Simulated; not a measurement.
# Cs: element swaps in one structure, part 3 of 4

What happens to the structure of Cs under Cs → Ba; Cs → Na; Cs → Rb? Each swap replaces an element on all its sites; cell and atoms are relaxed again.

DFT PBE, scalar-relativistic, plane waves, PAW.

## 7. Quick check of gap, pressure and forces (Na)

input.yaml

```yaml
crystal:
  lattice:
    - [-2.0571924566, 2.0571924566, 3.0336860914]
    - [2.0571924566, -2.0571924566, 3.0336860914]
    - [2.0571924566, 2.0571924566, -3.0336860914]
  atoms:
    - { symbol: Na, position: [0.0, 0.0, 0.0] }
basis:
  ecutwfc: 420
kpoints:
  mp_grid: { grid: [6, 6, 6] }
hamiltonian:
  xc: pbe
scf:
  occupations: { method: gaussian, width: 0.1 }
output:
  forces: true
  stress: true
  eigenvalues: true
```

What it wrote, cut to the lines that bear on the results:

```text
Warning: RAYON_NUM_THREADS=1 ignored (pool sized by the plan → 1); use --threads N
[...]
Pseudopotentials: kind: paw
Pseudopotential: Na, paw, valence charge 9, recommended cutoff 420 eV (normal), Na.paw
Functional definition: PBE
[...]
Crystal: 1 atoms, lattice volume = 51.355 Å³
Basis set: ecut = 420 eV, 959 PW (Γ), exchange–correlation on 60×60×60 points (8 copies of the dense FFT grid, shifted against one another)
[...]
Fermi energy:    0.411049 eV
[...]
--- Forces (eV/Å), atoms counted from 1 ---
  atom   1  Na     0.00000000     0.00000000     0.00000000
[...]
--- Stress (GPa, compression-positive) ---
       -1.341311       0.000000       0.000000
        0.000000      -1.341311       0.000000
       -0.000000      -0.000000      -1.415775
  P = ⅓ Tr σ = -1.3661 GPa (-13.661 kbar)
--- Band table (eV; the first three rows and the last of 30) ---
  k-point 0: bands = ["-52.7299", "-24.6414", "-24.6414", "-24.6410", "-2.0941", "9.7554", "9.8829", "9.8829", "10.5572"]
[...]
```

Run time: 0.9 s. Hardware: 1 thread of an Arm CPU, shared host; peak memory 0.26 GiB.

The probe gives pressure -1.4 GPa, largest force 0.00 eV/Å, gap on this mesh none (metal). The gap decides the next run's mesh: 14×14×14 points.

## 8. Relaxing cell and atoms (Na)

input.yaml, as its differences from that of step 7:

```diff
@@ -10,3 +10,3 @@
 kpoints:
-  mp_grid: { grid: [6, 6, 6] }
+  mp_grid: { grid: [14, 14, 14] }
 hamiltonian:
@@ -19 +19,6 @@
   eigenvalues: true
+relax:
+  adjacent_minimum: "off"
+  f_tol: 0.01
+  max_steps: 60
+  cell: { stress_tol: 0.1 }
```

What it wrote:

```text
Warning: RAYON_NUM_THREADS=1 ignored (pool sized by the plan → 1); use --threads N
[... 8 set-up lines as earlier in the session ...]
Crystal: 1 atoms, lattice volume = 51.355 Å³
Basis set: ecut = 420 eV, 959 PW (Γ), exchange–correlation on 60×60×60 points (8 copies of the dense FFT grid, shifted against one another)
Bands: 9, of which v1, the nominal top of the filled ones, is band 5 counted from 1 (4 counted from 0)
[... 1 set-up line as earlier in the session ...]
Space group: I4/mmm (ITA 139), of the structure as read, at distance tolerance 3.7e-5 Å
k-points: 244 of 2744
Non-local potential: Na, projectors of the file, l = 0: 3, l = 1: 2, l = 2: 1
[... 1 set-up line as earlier in the session ...]
PAW one-centre angular grid: Na, 110 points (default); XC on 64 Gauss nodes
[... 3 set-up lines as earlier in the session ...]
SCF iter   1: F=—  HF=-1486.339163 eV  |F-HF|=—  |Δ(HF+E_count)|=         —  Δρ=5.38e-4  dr2=1.27e-4  ethr=1.77e-3  ⟨swp⟩=4.9  Hψ=13911  notcnv=0
preconditioner: auto → none  [metal: Δε(μ)=0.061 eV  Ē_g=6.321 eV  σ=0.100 eV  W_gap=0.31  n_scr=8 (ndim 8)  ℏωp=5.2 eV  f_vac=0.000  D(μ)=0.50/eV (n_scr^D=0)  sad-step TF]
SCF iter   2: F=—  HF=-1486.338908 eV  |F-HF|=—  |Δ(HF+E_count)|=   2.55e-4  Δρ=2.10e-4  dr2=3.57e-5  ethr=1.41e-6  ⟨swp⟩=2.0  Hψ=5254  notcnv=0
SCF iter   3: F=—  HF=-1486.338956 eV  |F-HF|=—  |Δ(HF+E_count)|=   4.83e-5  Δρ=8.15e-5  dr2=6.00e-6  ethr=3.97e-7  ⟨swp⟩=1.5  Hψ=2239  notcnv=0
iter 4 did not close the SCF: its close was put off for the readings that it lacked (scf_convergence_deferred on its scf_iter line)
SCF iter   4: F=-1486.338963 eV  HF=-1486.338963 eV  |F-HF|=4.77e-8  |Δ(HF+E_count)|=   6.70e-6  Δρ=5.33e-6  dr2=2.47e-8  ethr=6.67e-8  ⟨swp⟩=1.5  Hψ=2241  notcnv=0
iter 5 did not close the SCF: its close was put off for the readings that it lacked (scf_convergence_deferred on its scf_iter line)
SCF iter   5: F=-1486.338963 eV  HF=-1486.338963 eV  |F-HF|=2.50e-12  |Δ(HF+E_count)|=   5.33e-8  Δρ=2.11e-7  dr2=1.49e-11  ethr=2.75e-10  ⟨swp⟩=2.0  Hψ=2916  notcnv=0
SCF iter   6: F=-1486.338963 eV  HF=-1486.338963 eV  |F-HF|=0.00e0  |Δ(HF+E_count)|=  1.11e-11  Δρ=4.32e-8  dr2=4.19e-13  ethr=1.00e-12  ⟨swp⟩=2.0  Hψ=6296  notcnv=0
SCF 1 converged in 6 iterations: F = -1486.338963 eV  dr2 = 4.19e-13
relax step   1: F+E_penalty+E_count = -1486.33896298 eV  Δ(F+E_penalty+E_count) = +0.000e0 eV  max|allowed force component| = 0.000e0 eV/Å  Δτ_max = 0.0000 Å  P = -1.389 GPa  Ω = 51.355 Å³  (6 SCF iters, dr2 threshold 1.00e-7 eV, accepted)
Crystal: 1 atoms, lattice volume = 49.443 Å³
Basis set: ecut = 420 eV, 951 PW (Γ), exchange–correlation on 60×60×60 points (8 copies of the dense FFT grid, shifted against one another)
[... 2 set-up lines as earlier in the session ...]
iter 1 solved again at ethr=3.17e-8 eV; its pass at ethr=3.10e-3 eV (dr2=2.85e-6 eV) is discarded
SCF iter   1: F=—  HF=-1486.355165 eV  |F-HF|=—  |Δ(HF+E_count)|=         —  Δρ=5.84e-5  dr2=2.79e-6  ethr=3.17e-8  ⟨swp⟩=3.1  Hψ=24072  notcnv=0
preconditioner: auto → none  [metal: Δε(μ)=0.063 eV  Ē_g=6.476 eV  σ=0.100 eV  W_gap=0.32  n_scr=8 (ndim 8)  ℏωp=5.3 eV  f_vac=0.000  D(μ)=0.49/eV (n_scr^D=0)]
SCF iter   2: F=—  HF=-1486.355167 eV  |F-HF|=—  |Δ(HF+E_count)|=   2.15e-6  Δρ=2.30e-5  dr2=4.85e-7  ethr=3.10e-8  ⟨swp⟩=2.0  Hψ=3055  notcnv=0
SCF iter   3: F=-1486.355168 eV  HF=-1486.355168 eV  |F-HF|=6.77e-9  |Δ(HF+E_count)|=   5.05e-7  Δρ=5.20e-6  dr2=1.69e-8  ethr=1.11e-9  ⟨swp⟩=4.7  Hψ=10054  notcnv=0
SCF 2 converged in 3 iterations: F = -1486.355168 eV  dr2 = 1.69e-8
relax step   2: F+E_penalty+E_count = -1486.35516772 eV  Δ(F+E_penalty+E_count) = -1.620e-2 eV  max|allowed force component| = 0.000e0 eV/Å  Δτ_max = 0.0000 Å  P = -1.319 GPa  Ω = 49.443 Å³  energy of the carried Pulay correction = +2.372e-5 eV  (3 SCF iters, dr2 threshold 1.00e-7 eV, accepted)
Crystal: 1 atoms, lattice volume = 42.690 Å³
Basis set: ecut = 420 eV, 869 PW (Γ), exchange–correlation on 60×60×60 points (8 copies of the dense FFT grid, shifted against one another)
iter 1 solved again at ethr=7.28e-7 eV; its pass at ethr=3.10e-3 eV (dr2=6.55e-5 eV) is discarded
SCF iter   1: F=—  HF=-1486.402574 eV  |F-HF|=—  |Δ(HF+E_count)|=         —  Δρ=3.05e-4  dr2=6.67e-5  ethr=7.28e-7  ⟨swp⟩=2.1  Hψ=23797  notcnv=0
preconditioner: auto → none  [metal: Δε(μ)=0.070 eV  Ē_g=7.113 eV  σ=0.100 eV  W_gap=0.35  n_scr=8 (ndim 8)  ℏωp=5.7 eV  f_vac=0.000  D(μ)=0.45/eV (n_scr^D=0)]
SCF iter   2: F=—  HF=-1486.402577 eV  |F-HF|=—  |Δ(HF+E_count)|=   3.60e-6  Δρ=1.17e-4  dr2=1.09e-5  ethr=7.28e-7  ⟨swp⟩=2.2  Hψ=3081  notcnv=0
SCF iter   3: F=—  HF=-1486.402582 eV  |F-HF|=—  |Δ(HF+E_count)|=   5.12e-6  Δρ=2.32e-5  dr2=3.80e-7  ethr=1.22e-7  ⟨swp⟩=1.0  Hψ=2253  notcnv=0
SCF iter   4: F=-1486.402583 eV  HF=-1486.402582 eV  |F-HF|=1.55e-9  |Δ(HF+E_count)|=   1.42e-7  Δρ=2.34e-6  dr2=1.49e-9  ethr=1.11e-9  ⟨swp⟩=5.6  Hψ=11004  notcnv=0
SCF 3 converged in 4 iterations: F = -1486.402583 eV  dr2 = 1.49e-9
relax step   3: F+E_penalty+E_count = -1486.40258250 eV  Δ(F+E_penalty+E_count) = -4.741e-2 eV  max|allowed force component| = 0.000e0 eV/Å  Δτ_max = 0.0000 Å  P = -0.857 GPa  Ω = 42.690 Å³  energy of the carried Pulay correction = +1.152e-4 eV  (4 SCF iters, dr2 threshold 1.00e-7 eV, accepted)
Crystal: 1 atoms, lattice volume = 36.661 Å³
Basis set: ecut = 420 eV, 733 PW (Γ), exchange–correlation on 60×60×60 points (8 copies of the dense FFT grid, shifted against one another)
iter 1 solved again at ethr=1.63e-6 eV; its pass at ethr=3.10e-3 eV (dr2=1.47e-4 eV) is discarded
SCF iter   1: F=—  HF=-1486.419653 eV  |F-HF|=—  |Δ(HF+E_count)|=         —  Δρ=4.86e-4  dr2=1.51e-4  ethr=1.63e-6  ⟨swp⟩=2.1  Hψ=23063  notcnv=0
preconditioner: auto → none  [metal: Δε(μ)=0.079 eV  Ē_g=7.831 eV  σ=0.100 eV  W_gap=0.39  n_scr=8 (ndim 8)  ℏωp=6.1 eV  f_vac=0.000  D(μ)=0.42/eV (n_scr^D=0)]
SCF iter   2: F=—  HF=-1486.419630 eV  |F-HF|=—  |Δ(HF+E_count)|=   2.39e-5  Δρ=2.04e-4  dr2=2.50e-5  ethr=1.63e-6  ⟨swp⟩=2.1  Hψ=3063  notcnv=0
SCF iter   3: F=—  HF=-1486.419630 eV  |F-HF|=—  |Δ(HF+E_count)|=   7.17e-7  Δρ=3.61e-5  dr2=8.20e-7  ethr=2.77e-7  ⟨swp⟩=1.0  Hψ=2196  notcnv=0
SCF iter   4: F=-1486.419630 eV  HF=-1486.419630 eV  |F-HF|=2.73e-9  |Δ(HF+E_count)|=   2.75e-8  Δρ=3.70e-6  dr2=1.86e-9  ethr=1.11e-9  ⟨swp⟩=6.0  Hψ=11562  notcnv=0
SCF 4 converged in 4 iterations: F = -1486.419630 eV  dr2 = 1.86e-9
relax step   4: F+E_penalty+E_count = -1486.41963028 eV  Δ(F+E_penalty+E_count) = -1.705e-2 eV  max|allowed force component| = 0.000e0 eV/Å  Δτ_max = 0.0000 Å  P = +0.074 GPa  Ω = 36.661 Å³  energy of the carried Pulay correction = +2.088e-4 eV  (4 SCF iters, dr2 threshold 1.00e-7 eV, accepted)
Basis set: ecut = 420 eV, 733 PW (Γ), exchange–correlation on 54×54×54 points (8 copies of the dense FFT grid, shifted against one another)
[... 1 set-up line as earlier in the session ...]
iter 1 solved again at ethr=8.92e-8 eV; its pass at ethr=3.10e-3 eV (dr2=8.03e-6 eV) is discarded
SCF iter   1: F=—  HF=-1486.419026 eV  |F-HF|=—  |Δ(HF+E_count)|=         —  Δρ=2.17e-4  dr2=2.12e-6  ethr=8.92e-8  ⟨swp⟩=3.0  Hψ=19622  notcnv=0
SCF iter   2: F=—  HF=-1486.419031 eV  |F-HF|=—  |Δ(HF+E_count)|=   4.90e-6  Δρ=9.93e-5  dr2=4.01e-7  ethr=2.36e-8  ⟨swp⟩=2.6  Hψ=3190  notcnv=0
SCF iter   3: F=—  HF=-1486.419031 eV  |F-HF|=—  |Δ(HF+E_count)|=   1.24e-7  Δρ=2.19e-5  dr2=1.96e-8  ethr=4.46e-9  ⟨swp⟩=1.5  Hψ=2322  notcnv=0
SCF iter   4: F=—  HF=-1486.419031 eV  |F-HF|=—  |Δ(HF+E_count)|=   5.74e-8  Δρ=4.64e-7  dr2=4.67e-11  ethr=2.17e-10  ⟨swp⟩=2.5  Hψ=3298  notcnv=0
SCF iter   5: F=-1486.419031 eV  HF=-1486.419031 eV  |F-HF|=6.82e-13  |Δ(HF+E_count)|=  3.14e-11  Δρ=1.23e-7  dr2=8.02e-13  ethr=1.00e-12  ⟨swp⟩=4.0  Hψ=6802  notcnv=0
SCF 5 converged in 5 iterations: F = -1486.419031 eV  dr2 = 8.02e-13
relax step   5: F+E_penalty+E_count = -1486.41903079 eV  Δ(F+E_penalty+E_count) = +5.995e-4 eV  max|allowed force component| = 0.000e0 eV/Å  Δτ_max = 0.0000 Å  P = +0.075 GPa  Ω = 36.661 Å³  stress off target by 9.60e-2 GPa  SCF on the basis re-selected at this cell (its energy is not comparable with the rows above)  (5 SCF iters)
basis re-selected at this cell: Δ(F+E_penalty+E_count) = +5.995e-4 eV, ΔP = +0.000 GPa vs the last step (what re-selecting the basis moved, of the pressure what is left beyond the Pulay correction that the steps carried, after the strain that the cell walked since its last selection, with what the two solves' SCF thresholds leave and, on support functions, any second-order correction that the steps lacked; it is no measure of the basis error at this ecutwfc). The dense FFT grid was sized anew with the basis: this SCF ran on 27×27×27 points, the steps before it on 30×30×30, so part of this shift can come from that change (see relax.cell in the input reference). This SCF's stress stands 9.60e-2 GPa from its target on what of the cell is left free (relax.cell.stress_tol is 1.00e-1 GPa) and its largest allowed force component is 0.00e0 eV/Å (relax.f_tol is 1.00e-2 eV/Å): within both
SCF converged after 5 iterations
Free energy (F): -1486.419031 eV
Harris-Foulkes:  -1486.419031 eV  (|F-HF|=6.82e-13)
Internal energy: -1486.416943 eV  (E = F + TS)
E sigma→0 (E₀):  -1486.417987 eV
Entropy (-TS):   -0.002088 eV (-2.088 meV/atom)
Fermi energy:    1.780646 eV
--- Per-component energies (eV) ---
  E_band       = -240.600726
  E_kinetic    = 120.189966
  E_local      = -1439.626171  (includes V_loc(G=0)·N_el)
  E_nonlocal   = 115.116534
  E_hartree    = 526.466889
  E_xc         = -38.369327
  E_vxc        = -49.299964  (∫ρ·V_xc dr)
  E_paw        = -263.162767  (= ΣΔE_a)
  E_vpaw       = -39.914856  (= ΣTr[D̂ρ^β])
  E_aug_tail   = -0.000030  (compensation charges beyond the density's cutoff)
  E_ewald      = -507.032037
  E_smearing   = -0.002088  (= −TS)
  E_closure    = -0.000000  (closes the sum)
  Σ components = -1486.419031   (vs F -1486.419031, Δ=0.00e0)
--- Forces (eV/Å), atoms counted from 1 ---
  atom   1  Na     0.00000000    -0.00000000    -0.00000000
  max |Σ_I F_I| component: 2.47e-32 eV/Å
--- Stress (GPa, compression-positive) ---
        0.095989      -0.000000      -0.000000
       -0.000000       0.095989       0.000000
       -0.000000       0.000000       0.032889
  P = ⅓ Tr σ = 0.0750 GPa (0.750 kbar)
--- Band table (eV; the first three rows and the last of 244) ---
  k-point 0: bands = ["-51.1973", "-23.1014", "-23.1014", "-23.1013", "-1.5113", "12.8732", "12.9988", "12.9988", "14.0655"]
  k-point 1: bands = ["-51.1972", "-23.1032", "-23.1022", "-23.1019", "-1.3946", "11.9803", "12.1843", "12.2700", "13.9745"]
  k-point 2: bands = ["-51.1968", "-23.1082", "-23.1044", "-23.1036", "-1.0462", "10.7839", "11.2043", "11.2664", "12.7309"]
  k-point 243: bands = ["-51.1950", "-23.1348", "-23.1133", "-23.1133", "3.3341", "3.8891", "8.2974", "9.2408", "9.2408"]
--- Relaxed structure (4 steps of the walk, 4 accepted, 1 SCFs on fresh bases) ---
  F+E_penalty+E_count = -1486.41903079 eV   max|allowed force component| = 0.000e0 eV/Å   (the final SCF, on the basis selected at the relaxed cell)
  cell:  # Å, volume = 36.6609 Å³
    - [-1.8427943460249103, 1.8427943460249103, 2.6989159884464438]
    - [1.8427943460249103, -1.8427943460249103, 2.6989159884464438]
    - [1.8427943460249103, 1.8427943460249103, -2.6989159884464438]
  atoms:
    - { symbol: Na, position: [0.0, 0.0, 0.0] }
```

Wall time 31 s (1 thread of an Arm CPU, shared host); peak memory 0.4 GiB.

Relaxation path:

| step | E - E(step 1) (eV/cell) | largest force component (eV/Å) | pressure (GPa) | volume (Å³) |
| --- | --- | --- | --- | --- |
| 1 | 0.0000 | 0.0000 | -1.39 | 51.35 |
| 2 | -0.0162 | 0.0000 | -1.32 | 49.44 |
| 3 | -0.0636 | 0.0000 | -0.86 | 42.69 |
| 4 | -0.0807 | 0.0000 | 0.07 | 36.66 |
| 5 | -0.0801 | 0.0000 | 0.07 | 36.66 |

Step 1 is the start. Step 5 repeats the geometry before it on a plane-wave basis chosen anew for that cell, so its energy need not be comparable with the rows above.

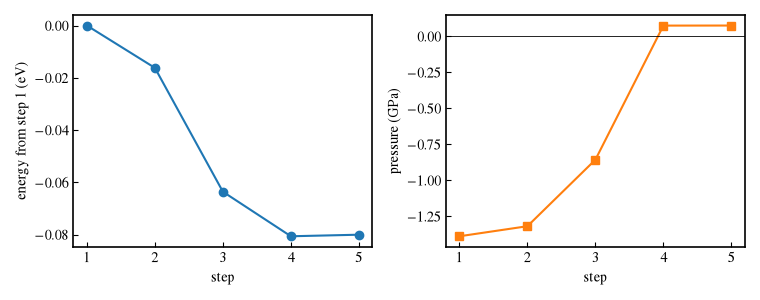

Energy and pressure along the relaxation.

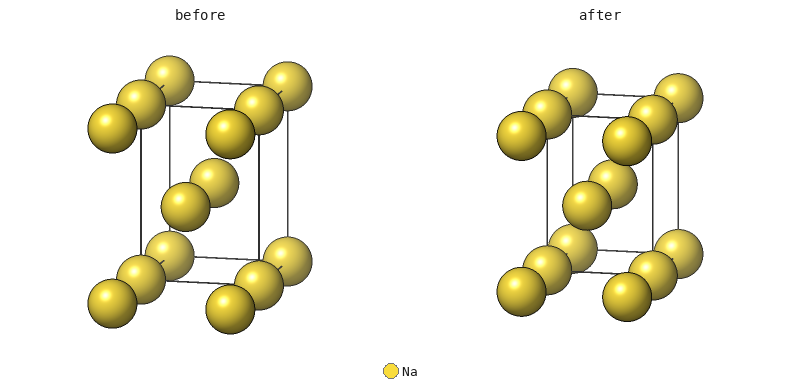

Before and after, at one scale.

Lengths and angles in the start's conventional setting:

|  | before | after | change |
| --- | --- | --- | --- |
| a (Å) | 4.114 | 3.686 | -10.4 % |
| b (Å) | 4.114 | 3.686 | -10.4 % |
| c (Å) | 6.067 | 5.398 | -11.0 % |
| volume (Å³/atom) | 51.35 | 36.66 | -28.6 % |
| shortest distance (Å) | 4.114 | 3.686 | -10.4 % |
| space group (0.01 Å) | I4/mmm | I4/mmm | same |

The run keeps the 16 symmetry operations of the start, so it could not have lowered the symmetry.

(Continued in part 4 of 4.)
